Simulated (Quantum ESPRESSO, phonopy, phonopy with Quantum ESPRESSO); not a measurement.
# CaF2 (Fm-3m): a volume series of phonon spectra, part 8 of 8

Which modes of CaF2 drive its thermal expansion?

Measurements to reproduce:
- heat capacity C_P per formula unit 68.7 J/mol/K near room temperature (given in “High-Throughput Prediction of Finite-Temperature Properties using the Quasi-Harmonic Approximation”, 2016, arXiv:1603.06924)

Quantum ESPRESSO 7.5; DFT LDA, scalar-relativistic, plane waves, GBRV ultrasoft pseudopotentials.

So far. Step 24 (Phonons, V/V0 0.97): The time given is that of the 2 pw.x runs on displaced cells behind this step. Step 25 (Self-consistent run, V/V0 1.05): The run ends at a pressure of -4.44 GPa.

## 26. Born charges and dielectric tensor

In a polar crystal the Born charges and ε∞ give the long-range dipole term that a finite supercell misses. They are those of this k-mesh and were not tested on a denser one; where the gap is small they converge slowly, and the LO modes with them.

Input file ph.in:

```
phonons
&inputph
   prefix = 'x'
   outdir = './tmp'
   fildyn = 'x.dyn'
   tr2_ph = 1.0d-18
   epsil = .true.
/
0.000000000 0.000000000 0.000000000
```

Input file scf.in:

```
&control
   calculation = 'scf'
   prefix = 'x'
   outdir = './tmp'
   pseudo_dir = './pseudo'
   tprnfor = .true.
   tstress = .true.
/
&system
   ibrav = 0
   nat = 3
   ntyp = 2
   ecutwfc = 45.0
   ecutrho = 270.0
   occupations = 'fixed'
   nbnd = 14
/
&electrons
   conv_thr = 1.0d-12
   mixing_beta = 0.7
   electron_maxstep = 100
/
ATOMIC_SPECIES
 Ca     40.0780  Ca.upf
 F      18.9984  F.upf
CELL_PARAMETERS angstrom
     0.000000000    2.706697678    2.706697678
     2.706697678    0.000000000    2.706697678
     2.706697678    2.706697678    0.000000000
ATOMIC_POSITIONS crystal
 Ca     0.000000000   0.000000000   0.000000000
 F      0.250000000   0.250000000   0.250000000
 F      0.750000000   0.750000000   0.750000000
K_POINTS automatic
 4 4 4 0 0 0
```

Run with:

```sh
$ OMP_NUM_THREADS=1 mpirun -n 8 ph.x -nk 8 -in ph.in > ph.out
```

What it wrote:

```text
[banner, memory and clock lines left out]
Program PHONON v.7.5

     ./tmp/x.save/

     IMPORTANT: XC functional enforced from input :
     Exchange-correlation= PZ
                           (   1   1   0   0   0   0   0)
     Any further DFT definition will be discarded
     Please, verify this is what you really want

     G-vector sticks info

     Check: negative core charge=   -0.000002
     Reading collected, re-writing distributed wavefunctions in ./tmp/

     Number and degeneracy of irreps per q-point
       N         xq(1)         xq(2)         xq(3)   N irreps
[...]
freq (    1) =      -0.351321 [THz] =     -11.718812 [cm-1]
     freq (    2) =      -0.351321 [THz] =     -11.718812 [cm-1]
     freq (    3) =      -0.351321 [THz] =     -11.718812 [cm-1]
[...]
freq (    8) =       9.364686 [THz] =     312.372286 [cm-1]
     freq (    9) =       9.364686 [THz] =     312.372286 [cm-1]
 **************************************************************************

     Mode symmetry, O_h (m-3m)  point group:

     freq (   1-   3) =        -11.7  [cm-1]   --> T_1u G_15  G_4- I
     freq (   4-   6) =        243.6  [cm-1]   --> T_1u G_15  G_4- I
     freq (   7-   9) =        312.4  [cm-1]   --> T_2g G_25' G_5+ R
```

The job ended after 18 s (8 MPI ranks of Arm Neoverse V2, shared host).

ε∞:

```
2.33 0.00 0.00
0.00 2.33 0.00
0.00 0.00 2.33
```

The Born charges sum to zero within 0.0088 e; the rest is removed before use. Acoustic frequencies in this log differ from zero by the error of the sum rule, which ph.x does not impose.

## 27. A displaced supercell

One atom (for the harmonic constants) or a pair of atoms (for the cubic ones) is moved by a few hundredths of an ångström; the forces on all atoms give a column of force constants. The threshold is tight because the forces are small.

System of this step: CaF2. It takes space group Imm2 (No. 44, orthorhombic). The conventional cell has a = 7.656 Å, b = 10.827 Å, c = 7.656 Å, α = 90.00°, β = 90.00°, γ = 90.00°. Nearest to Ca lie 8 F at 2.33 to 2.36 Å. Nearest to Ca lie 8 F at 2.34 Å. Ca has 8 F at 2.34 Å nearest. F has 4 Ca at 2.33 to 2.34 Å nearest. Farther neighbours and most contacts between anions are not listed.

Input file disp-00001.in:

```
&control
   calculation = 'scf'
   prefix = 'x'
   outdir = './tmp'
   pseudo_dir = './pseudo'
   tprnfor = .true.
   disk_io = 'none'
/
&system
   ibrav = 0
   nat = 24
   ntyp = 2
   ecutwfc = 45.0
   ecutrho = 270.0
   occupations = 'fixed'
   nbnd = 98
/
&electrons
   conv_thr = 1.0d-11
   mixing_beta = 0.7
   electron_maxstep = 100
/
ATOMIC_SPECIES
 Ca     40.0780  Ca.upf
 F      18.9984  F.upf
CELL_PARAMETERS angstrom
     0.000000000    5.413395355    5.413395355
     5.413395355    0.000000000    5.413395355
     5.413395355    5.413395355    0.000000000
ATOMIC_POSITIONS crystal
 Ca     0.002612434   0.000000000   0.000000000
 Ca     0.500000000   0.000000000   0.000000000
 Ca     0.000000000   0.500000000   0.000000000
 Ca     0.500000000   0.500000000   0.000000000
 Ca     0.000000000   0.000000000   0.500000000
 Ca     0.500000000   0.000000000   0.500000000
 Ca     0.000000000   0.500000000   0.500000000
 Ca     0.500000000   0.500000000   0.500000000
 F      0.125000000   0.125000000   0.125000000
 F      0.625000000   0.125000000   0.125000000
 F      0.125000000   0.625000000   0.125000000
 F      0.625000000   0.625000000   0.125000000
 F      0.125000000   0.125000000   0.625000000
 F      0.625000000   0.125000000   0.625000000
 F      0.125000000   0.625000000   0.625000000
 F      0.625000000   0.625000000   0.625000000
 F      0.375000000   0.375000000   0.375000000
 F      0.875000000   0.375000000   0.375000000
 F      0.375000000   0.875000000   0.375000000
 F      0.875000000   0.875000000   0.375000000
 F      0.375000000   0.375000000   0.875000000
 F      0.875000000   0.375000000   0.875000000
 F      0.375000000   0.875000000   0.875000000
 F      0.875000000   0.875000000   0.875000000
K_POINTS automatic
 3 3 3 0 0 0
```

Run with:

```sh
$ OMP_NUM_THREADS=1 mpirun -n 4 pw.x -nk 4 -in disp-00001.in > disp-00001.out
```

What it wrote:

```text
[banner, memory and clock lines left out]
Program PWSCF v.7.5

     Message from routine setup:
     using ibrav=0 with symmetry is DISCOURAGED, use correct ibrav instead

     G-vector sticks info

     bravais-lattice index     =            0
     lattice parameter (alat)  =      14.4672  a.u.
     unit-cell volume          =    2141.0945 (a.u.)^3
     number of atoms/cell      =           24
     number of atomic types    =            2
     number of electrons       =       192.00
[...]
atom    1 type  1   force =     0.00000000   -0.00414856   -0.00414856
     atom    2 type  1   force =     0.00000000    0.00155433    0.00155433
     atom    3 type  1   force =     0.00084000   -0.00055722    0.00071418
[...]
atom   23 type  2   force =    -0.00009926    0.00045597    0.00045597
     atom   24 type  2   force =     0.00001813    0.00036974    0.00036974

     Total force =     0.006942     Total SCF correction =     0.000001
     Message from routine punch:
     Nothing written, as per user request (disk_io='none')
[key lines of the parts left out:]
!    total energy              =   -1380.73909475 Ry
convergence has been achieved in  14 iterations
```

It took 86 s on 4 MPI ranks.

## 28. Phonons, V/V0 1.05

This step: DFT LDA, scalar-relativistic, plane waves, GBRV ultrasoft pseudopotentials (phonopy with Quantum ESPRESSO 4.10.0 / 7.5).

It took 2 min on 8 threads; 14 min of CPU time.

No mode is imaginary beyond numerical noise along the path. The highest zone-centre mode (no LO–TO term) moved by -7.8 % for a volume change of +5.0 %.

The time given is that of the 2 pw.x runs on displaced cells behind this step.

## 29. Mode Grüneisen parameters

This step: DFT LDA, scalar-relativistic, plane waves, GBRV ultrasoft pseudopotentials (phonopy 4.10.0).

Numbers from this step:

```
share of modes with a negative Grüneisen parameter : 0
```

Mean Grüneisen, by row:

| T (K) | heat-capacity-weighted mean | root mean square |
| --- | --- | --- |
| 50 | 1.448 | 1.586 |
| 100 | 1.685 | 1.79 |
| 200 | 1.731 | 1.816 |
| 300 | 1.734 | 1.814 |
| 500 | 1.733 | 1.812 |
| 800 | 1.733 | 1.811 |

Mean mode Grueneisen parameter against wavenumber:

| wavenumber (cm⁻¹) | mean mode Grueneisen parameter |
| --- | --- |
| 8 | - |
| 40 | 1.57 |
| 73 | 1.17 |
| 122 | 1.13 |
| 154 | 0.966 |
| 186 | 1.9 |
| 219 | 2.06 |
| 267 | 2.04 |
| 300 | 2.01 |
| 332 | 1.84 |
| 364 | 1.49 |
| 413 | 1.22 |
| 446 | 1.17 |
| 478 | 1.16 |

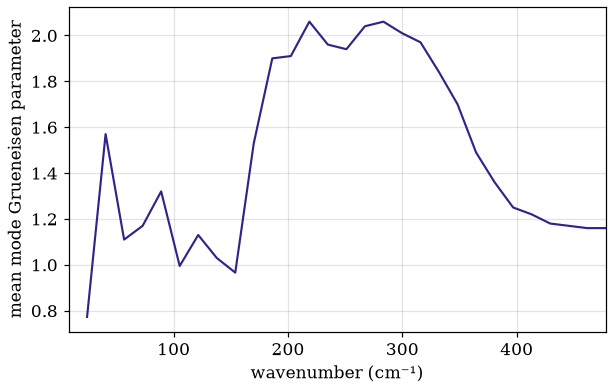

Mean mode Grueneisen parameter, plotted against wavenumber.

Volume series, by row:

| V/V0 | V (Å³/atom) | pressure (GPa) | E - E0 (meV/atom) | gap (eV) | zero-point energy (meV/atom) | lowest on the path (cm⁻¹) | highest at Gamma without the LO-TO term (cm⁻¹) |
| --- | --- | --- | --- | --- | --- | --- | --- |
| 0.97 | 12.21 | 3.306 | 3.939 | 7.546 | 52.9 | 0 | 356.4 |
| 0.985 | 12.4 | 1.58 | 0.978 | 7.45 | 51.55 | 0 | 347.7 |
| 1 | 12.59 | -0.009 | 0 | 7.356 | 50.22 | 0 | 339.2 |
| 1.015 | 12.78 | -1.471 | 0.849 | 7.264 | 48.93 | 0 | 331 |
| 1.03 | 12.97 | -2.815 | 3.312 | 7.175 | 47.65 | 0 | 323 |
| 1.05 | 13.22 | -4.442 | 8.943 | 7.06 | 46 | 0 | 312.7 |

Table of optical frequency at Gamma without the LO-TO term by V/V0:

| V/V0 | mode 4 (cm⁻¹) | mode 7 (cm⁻¹) |
| --- | --- | --- |
| 0.9700 | 301 | 356 |
| 0.9850 | 290 | 348 |
| 1.0000 | 279 | 339 |
| 1.0150 | 268 | 331 |
| 1.0300 | 258 | 323 |
| 1.0500 | 244 | 313 |

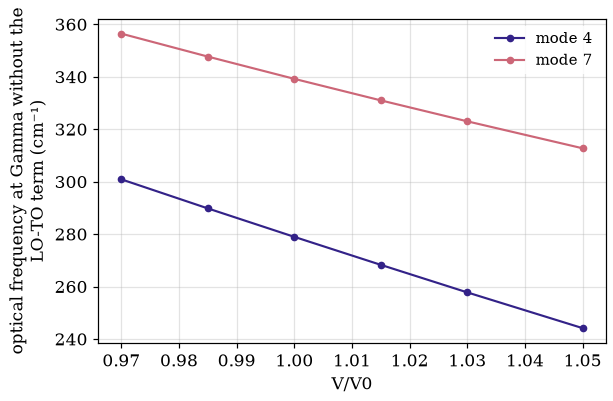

Optical frequency at Gamma without the LO-TO term against V/V0.

Grüneisen at points, by row:

| point | branch | frequency (cm⁻¹) | mode Grüneisen parameter |
| --- | --- | --- | --- |
| Γ | 4 | 278.9 | 2.57 |
| Γ | 6 | 339.2 | 1.64 |
| Γ | 9 | 487.6 | 1.15 |
| X | 1 | 159.6 | 3.51 |
| X | 2 | 198.2 | 1.07 |
| X | 4 | 202.1 | 2.71 |
| X | 6 | 334.8 | 1.23 |
| X | 7 | 350.7 | 1.96 |
| X | 9 | 405.3 | 1.28 |
| U | 1 | 174.4 | 3.12 |
| U | 2 | 189.1 | 0.96 |
| U | 3 | 223.6 | 2.38 |
| U | 4 | 230.8 | 1.9 |
| U | 5 | 250.7 | 1.45 |
| U | 6 | 303.3 | 1.6 |
| U | 7 | 340.9 | 2.07 |
| U | 8 | 345.9 | 1.61 |
| U | 9 | 388.7 | 1.37 |
| K | 1 | 174.4 | 3.12 |
| K | 2 | 189.1 | 0.96 |
| K | 3 | 223.6 | 2.38 |
| K | 4 | 230.8 | 1.9 |
| K | 5 | 250.7 | 1.45 |
| K | 6 | 303.3 | 1.6 |
| K | 7 | 340.9 | 2.07 |
| K | 8 | 345.9 | 1.61 |
| K | 9 | 388.7 | 1.37 |
| L | 1 | 146.3 | 0.49 |
| L | 3 | 276.2 | 2.71 |
| L | 4 | 294.1 | 1.82 |
| L | 6 | 302.5 | 2.47 |
| L | 8 | 349.7 | 1.4 |
| L | 9 | 354.5 | 0.6 |
| W | 1 | 179.8 | 3.1 |
| W | 2 | 191 | 2.8 |
| W | 3 | 213.8 | 1.5 |
| W | 4 | 259.3 | 0.69 |
| W | 6 | 300.2 | 2.44 |
| W | 8 | 374.2 | 1.65 |
| W | 9 | 376.2 | 1.37 |

## 30. Quasi-harmonic fit by phonopy

This step gave:

- volume expansion coefficient at 300 K: 56.27 1e-6/K
- isothermal bulk modulus at 300 K: 90.71 GPa
- C_P at 300 K: 22.43 J/mol-atom/K
- Grüneisen parameter at 300 K: 1.816

Table of energy (each curve on its own zero) by volume; values in meV/atom:

| volume (Å³/atom) | static | F at 0 K | F at 300 K | F at 900 K |
| --- | --- | --- | --- | --- |
| 12.213 | 3.94 | 7.3 | 9.85 | 19.6 |
| 12.402 | 0.98 | 2.98 | 4.59 | 10.7 |
| 12.590 | 0 | 0.68 | 1.31 | 3.58 |
| 12.779 | 0.85 | 0.23 | -0.15 | -1.76 |
| 12.968 | 3.31 | 1.42 | -0.04 | -5.61 |
| 13.220 | 8.94 | 5.4 | 2.46 | -8.48 |

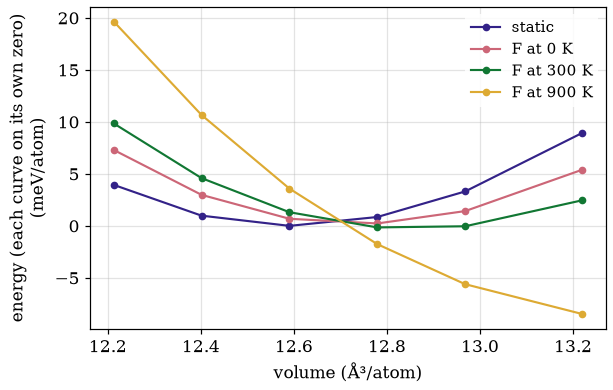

Energy (each curve on its own zero) against volume.

Phonopy-qha, vinet fit of F(V) at each temperature; no electronic free energy. Qha vinet, by row:

| T (K) | fitted volume (Å³/atom) | alpha_V (1e-6/K) | B_T (GPa) | C_P (J/mol-atom/K) | Grueneisen |
| --- | --- | --- | --- | --- | --- |
| 75 | 12.74 | 12.73 | 97.56 | 5.442 | 1.725 |
| 100 | 12.74 | 21.74 | 97.09 | 9.229 | 1.744 |
| 125 | 12.75 | 29.86 | 96.48 | 12.54 | 1.766 |
| 150 | 12.76 | 36.45 | 95.77 | 15.18 | 1.78 |
| 175 | 12.78 | 41.67 | 94.99 | 17.22 | 1.789 |
| 200 | 12.79 | 45.81 | 94.18 | 18.8 | 1.796 |
| 225 | 12.8 | 49.15 | 93.34 | 20.03 | 1.802 |
| 250 | 12.82 | 51.91 | 92.48 | 21 | 1.807 |
| 275 | 12.84 | 54.25 | 91.6 | 21.79 | 1.812 |
| 300 | 12.86 | 56.27 | 90.71 | 22.43 | 1.816 |
| 325 | 12.87 | 58.07 | 89.8 | 22.97 | 1.821 |
| 350 | 12.89 | 59.7 | 88.89 | 23.43 | 1.827 |
| 375 | 12.91 | 61.2 | 87.97 | 23.82 | 1.832 |
| 400 | 12.93 | 62.61 | 87.04 | 24.17 | 1.837 |
| 425 | 12.95 | 63.95 | 86.11 | 24.48 | 1.843 |
| 450 | 12.97 | 65.24 | 85.16 | 24.77 | 1.848 |
| 475 | 13 | 66.49 | 84.22 | 25.03 | 1.854 |
| 500 | 13.02 | 67.73 | 83.26 | 25.27 | 1.86 |
| 525 | 13.04 | 68.95 | 82.3 | 25.5 | 1.866 |
| 550 | 13.06 | 70.16 | 81.34 | 25.71 | 1.872 |
| 575 | 13.09 | 71.38 | 80.36 | 25.92 | 1.879 |

Table of volume expansion coefficient, phonopy-qha, Vinet by temperature:

| temperature (K) | volume expansion coefficient, phonopy-qha, Vinet (1e-6/K) |
| --- | --- |
| 75 | 12.7 |
| 100 | 21.7 |
| 125 | 29.9 |
| 150 | 36.5 |
| 175 | 41.7 |
| 200 | 45.8 |
| 225 | 49.1 |
| 250 | 51.9 |
| 275 | 54.2 |
| 300 | 56.3 |
| 325 | 58.1 |
| 350 | 59.7 |
| 375 | 61.2 |
| 400 | 62.6 |
| 425 | 64.0 |
| 450 | 65.2 |
| 475 | 66.5 |
| 500 | 67.7 |
| 525 | 69.0 |
| 550 | 70.2 |
| 575 | 71.4 |

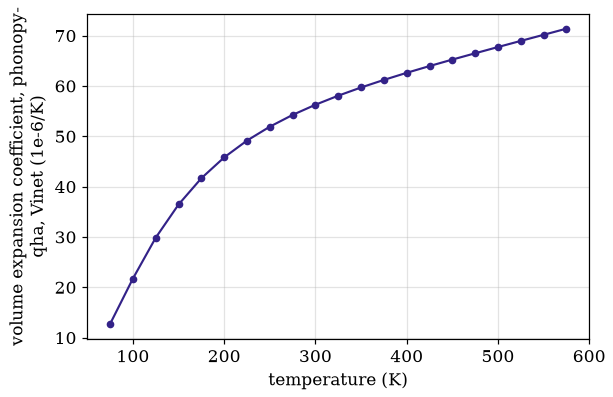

Volume expansion coefficient, phonopy-qha, Vinet against temperature.

The fit gives a volume expansion of 56.3 × 10⁻⁶/K at 300 K.

## 31. What came out

| Property | Result |
| --- | --- |
| volume expansion coefficient at 300 K | 56.27 1e-6/K |
| isothermal bulk modulus at 300 K | 90.71 GPa |
| C_P at 300 K | 22.43 J/mol-atom/K |
| Grüneisen parameter at 300 K | 1.816 |
| mean mode Grüneisen parameter at 300 K | 1.73 |

Near room temperature CaF2 expands by 56.3 × 10⁻⁶/K in volume by LDA, with C_P = 22.4 J/(mol K) per mole of atoms and B_T = 90.7 GPa. The q-mesh is coarse, and the expansion can converge slowly with it. The table stops at 575 K because beyond it the fitted volume comes within 1 % of the largest computed cell, where the fit loses its support. C_P at room temperature is 90 % of the classical 3R an atom, so the stiffest modes are still partly frozen out. A measured heat capacity per formula unit near room temperature is 68.7 J/mol/K (arXiv:1603.06924); the calculated 67.3 J/mol/K differs by -2 %. The heat-capacity-weighted Grüneisen parameter goes from 1.45 at 50 K to 1.73 at 800 K. Weighting γ by the density of states and each mode's heat capacity at 300 K, modes below 160 cm⁻¹ give about 7 % of the sum of γC that drives the expansion, those up to 330 cm⁻¹ 72 % and the rest 22 %. Among the labelled points γ is largest for branch 1 at X (160 cm⁻¹, 3.5) and smallest for branch 1 at L (146 cm⁻¹, 0.49). The supercell is small: only its own wavevectors are exact, and branches between them are interpolated and can be misplaced.

[Logs are printed without paths, hosts, clocks, repeated set-up lines and the standing remarks that a program may print on its own settings, such as how far it seeks lower states.]

[Hosts, paths, dates, database ids (printed as entryN), source tags and the programs' standing remarks are cut or masked in the printed files.]

[A step with changed settings may run another functional than the one named; its input shows which.]

[Of the runs on displaced cells, only some may be shown.]
